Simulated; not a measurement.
# Second-order quadrupolar lines: ²³Na in NaOH

NaOH, tetragonal, space group P4/nmm (No. 129). The field gradients at the nuclei come from a PBEsol calculation by the program. ²³Na has spin 3/2. Drawn is its central transition under fast spinning, to second order in the quadrupolar coupling, with 1.9 ppm of broadening; dotted lines mark the isotropic shift.

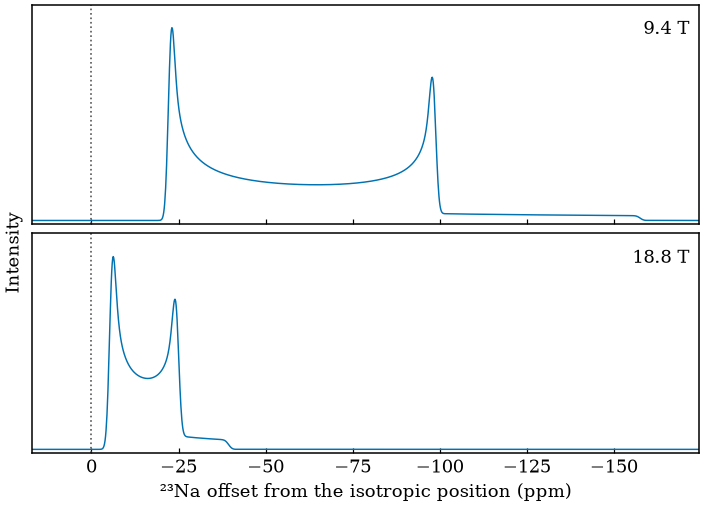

```
site        neighbours  atoms in the computed cell  C_Q (MHz)     η
  Na  four O at 2.33 Å                           2       5.32  0.00
```

The steps and horns of the line aren't separate sites; they belong to crystallites turned differently against the field. The second-order effect pulls the line to the right of its isotropic position, the centre of gravity of Na by 63.0 ppm at 9.4 T and by 15.8 ppm at 18.8 T. In ppm it falls with the square of the field, so the line also narrows by the same factor, 4.0. NMR of NaOH has been measured on another structure (Cmcm).

The run (SCF and fields at the nuclei, PBEsol, NaHO, 6 atoms, k-mesh 5×5×7, cutoff 420 eV) took 0.63 s on 4 threads of AMD EPYC 7R43 (Zen 3), shared host.
